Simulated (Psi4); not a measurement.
# HBS (hydrogen boron sulfide) at SVWN5/def2-TZVPPD

What is the vertical singlet–triplet gap of HBS (hydrogen boron sulfide) at SVWN5/def2-TZVPPD? 

The results are computed with Psi4 1.11.

2 further runs of the same task are left out: 2 set aside as unsound or not needed.

**Measured values to compare with.**

NIST CCCBDB quotes, for the gas: dipole moment 1.3 D.

The runs below are set against these values where they give the same quantity.

**1. The system as given**

HBS: 3 atoms, total charge 0, spin state singlet. SMILES: `B=S`. The shape is that of a PBE0-D4/def2-TZVP optimisation.

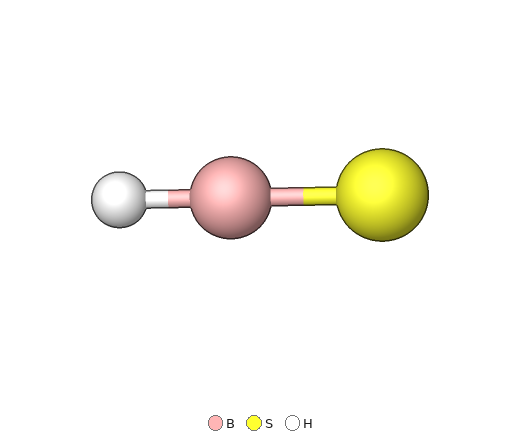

Viewed from a chosen angle; boron pink, sulfur yellow, hydrogen white.

**2. Energy and forces at SVWN5/def2-TZVPPD**

bhs.xyz reads:

```xyz
3
BHS
B     -0.038660    -0.014560     0.134750
S      0.399170     0.147640    -1.393290
H     -0.360510    -0.133080     1.258530
```

calc.py reads:

```python
import psi4

psi4.set_memory('2200 MB')
psi4.set_num_threads(1)
psi4.core.set_output_file('bhs.out', False)

with open('bhs.xyz') as f:
    atoms = ''.join(f.readlines()[2:])
mol = psi4.geometry('0 1\n' + atoms + 'symmetry c1\nno_reorient\nno_com')

psi4.set_options({
    'basis': 'def2-TZVPPD',
    'puream': True,
    'e_convergence': 1e-09,
    'd_convergence': 1e-08,
    'scf_type': 'pk',
    'dft_radial_points': 99,
    'dft_spherical_points': 590,
})

E, wfn = psi4.gradient('scf', dft_functional={"name": "SVWN5", "x_functionals": {"LDA_X": {}}, "c_functionals": {"LDA_C_VWN": {}}}, molecule=mol, return_wfn=True)
print('gradient / Eh bohr^-1')
print(E.np.round(6))
print(f'energy = {wfn.energy():.10f} Eh')
```

On the command line:

```console
$ python calc.py
```

bhs.out:

```text
[...]
  Running in c1 symmetry.
[...]
  Nuclear repulsion =   31.801084826958359
[...]
  Multiplicity = 1
[...]
  Nalpha       = 11
  Nbeta        = 11
[...]
    Number of basis functions: 105
[...]
   @RKS iter   1:  -421.81140466194023   -1.68882e-01   6.04901e-03 DIIS/ADIIS
[...]
   @RKS iter  10:  -422.01187495281852   -2.75122e-11   9.78509e-09 DIIS
[...]
    Orbital Energies [Eh]
    ---------------------
    Doubly Occupied:
       1A    -87.710382     2A     -7.640767     3A     -6.485675
       4A     -5.691850     5A     -5.691850     6A     -5.691626
       7A     -0.668500     8A     -0.432766     9A     -0.346777
      10A     -0.278141    11A     -0.278141
[...]
  @RKS Final Energy:  -422.01187495281852
   => Energetics <=
    Nuclear Repulsion Energy =             31.8010848269583590
    One-Electron Energy =                -646.5189411021867727
    Two-Electron Energy =                 221.0824200335638068
    DFT Exchange-Correlation Energy =     -28.3764387111539413
    Empirical Dispersion Energy =           0.0000000000000000
    VV10 Nonlocal Energy =                  0.0000000000000000
    Total Energy =                       -422.0118749528185162
[...]
 Multipole Moments:
 ------------------------------------------------------------------------------------
     Multipole            Electronic (a.u.)      Nuclear  (a.u.)        Total (a.u.)
 ------------------------------------------------------------------------------------
 L = 1.  Multiply by 2.5417464519 to convert [e a0] to [Debye]
 Dipole X            :        -11.1522572           11.0226024           -0.1296548
 Dipole Y            :         -4.1229221            4.0749298           -0.0479923
 Dipole Z            :         38.9280322          -38.4755042            0.4525280
 Magnitude           :                                                    0.4731757
[...]
  -Total Gradient:
     Atom            X                  Y                   Z
    ------   -----------------  -----------------  -----------------
       1       -0.001218954017    -0.000482057907     0.004232245469
       2       -0.000038858165    -0.000000296518     0.000145765350
       3        0.001257778595     0.000482345930    -0.004377890767
[...]
```

Standard output:

```text
gradient / Eh bohr^-1
[[-1.219e-03 -4.820e-04  4.232e-03]
 [-3.900e-05 -0.000e+00  1.460e-04]
 [ 1.258e-03  4.820e-04 -4.378e-03]]
energy = -422.0118749528 Eh
```

Wall time 12 s (1 thread of AMD EPYC 7R43 (Zen 3), shared host); peak memory 0.56 GiB.

**3. The triplet**

bhs.dat reads:

```
memory 2200 mb

molecule {
  0 3
  B     -0.038660    -0.014560     0.134750
  S      0.399170     0.147640    -1.393290
  H     -0.360510    -0.133080     1.258530
  units angstrom
  symmetry c1
  no_reorient
  no_com
}

set {
  basis                def2-TZVPPD
  reference            uks
  puream               true
  e_convergence        1e-09
  d_convergence        1e-08
  scf_type             pk
  dft_radial_points    99
  dft_spherical_points 590
  maxiter              100
}

e_tot, wfn = gradient('scf', dft_functional={"name": "SVWN5", "x_functionals": {"LDA_X": {}}, "c_functionals": {"LDA_C_VWN": {}}}, return_wfn=True)
```

On the command line:

```console
$ psi4 -i bhs.dat -o bhs.out -n 1
```

bhs.out:

```text
[...]
  Running in c1 symmetry.
[...]
  Nuclear repulsion =   31.801084826958359
[...]
  Multiplicity = 3
[...]
  Nalpha       = 12
  Nbeta        = 10
[...]
    Number of basis functions: 105
[...]
   @UKS iter   1:  -421.60660758397842    3.59149e-02   5.91425e-03 DIIS/ADIIS
[...]
   @UKS iter  17:  -421.83487023939796   -1.08571e-11   3.68107e-09 DIIS
[...]
   @S^2 Observed:                2.004074094E+00
[...]
    Orbital Energies [Eh]
    ---------------------
    Alpha Occupied:
       1A    -87.767932     2A     -7.696261     3A     -6.458312
       4A     -5.756328     5A     -5.744646     6A     -5.743593
       7A     -0.725969     8A     -0.430246     9A     -0.365213
      10A     -0.343052    11A     -0.314349    12A     -0.114137
    Alpha Virtual:
      13A     -0.095275    14A     -0.015496    15A      0.011572
      16A      0.022920    17A      0.028185    18A      0.036604
      19A      0.066726    20A      0.071648    21A      0.073763
      22A      0.110246    23A      0.119569    24A      0.127590
      25A      0.149175    26A      0.161505    27A      0.168977
[...]
  @UKS Final Energy:  -421.83487023939796
   => Energetics <=
    Nuclear Repulsion Energy =             31.8010848269583590
    One-Electron Energy =                -645.6743574794634242
    Two-Electron Energy =                 220.4270220309362571
    DFT Exchange-Correlation Energy =     -28.3886196178291321
    Empirical Dispersion Energy =           0.0000000000000000
    VV10 Nonlocal Energy =                  0.0000000000000000
    Total Energy =                       -421.8348702393979579
[...]
 Multipole Moments:
 ------------------------------------------------------------------------------------
     Multipole            Electronic (a.u.)      Nuclear  (a.u.)        Total (a.u.)
 ------------------------------------------------------------------------------------
 L = 1.  Multiply by 2.5417464519 to convert [e a0] to [Debye]
 Dipole X            :        -10.9676099           11.0226024            0.0549925
 Dipole Y            :         -4.0542795            4.0749298            0.0206504
 Dipole Z            :         38.2831405          -38.4755042           -0.1923637
 Magnitude           :                                                    0.2011328
[...]
  -Total Gradient:
     Atom            X                  Y                   Z
    ------   -----------------  -----------------  -----------------
       1        0.029931068367     0.011139104923    -0.104581424295
       2       -0.030582179894    -0.011350482917     0.106784476360
       3        0.000651071174     0.000211366889    -0.002202908816
[...]
```

Run time: 23 s. Hardware: 1 thread of AMD EPYC 7R43 (Zen 3), shared host; peak memory 0.56 GiB.

**4. What came out**

At SVWN5/def2-TZVPPD:

| quantity | value |
| --- | --- |
| singlet: total energy | -422.01187 Eh |
| singlet: dipole moment | 1.20 D |
| singlet: HOMO energy | -7.57 eV |
| singlet: LUMO energy | -2.36 eV |
| singlet: HOMO–LUMO gap | 5.21 eV |
| singlet: largest force on an atom | 0.236 eV/Å |
| triplet: total energy | -421.83487 Eh |
| triplet: dipole moment | 0.51 D |
| triplet: HOMO energy (highest over α and β) | -3.11 eV |
| triplet: ⟨S²⟩ | 2.004 |
| triplet: largest force on an atom | 5.742 eV/Å |
| vertical energy of the triplet above the singlet | 4.817 eV |

In words: At this shape the triplet lies 4.82 eV (465 kJ/mol) above the singlet. At SVWN5/def2-TZVPPD: The measured dipole moment is 1.30 D (NIST CCCBDB); the computed value is 0.10 D (7 %) too low.
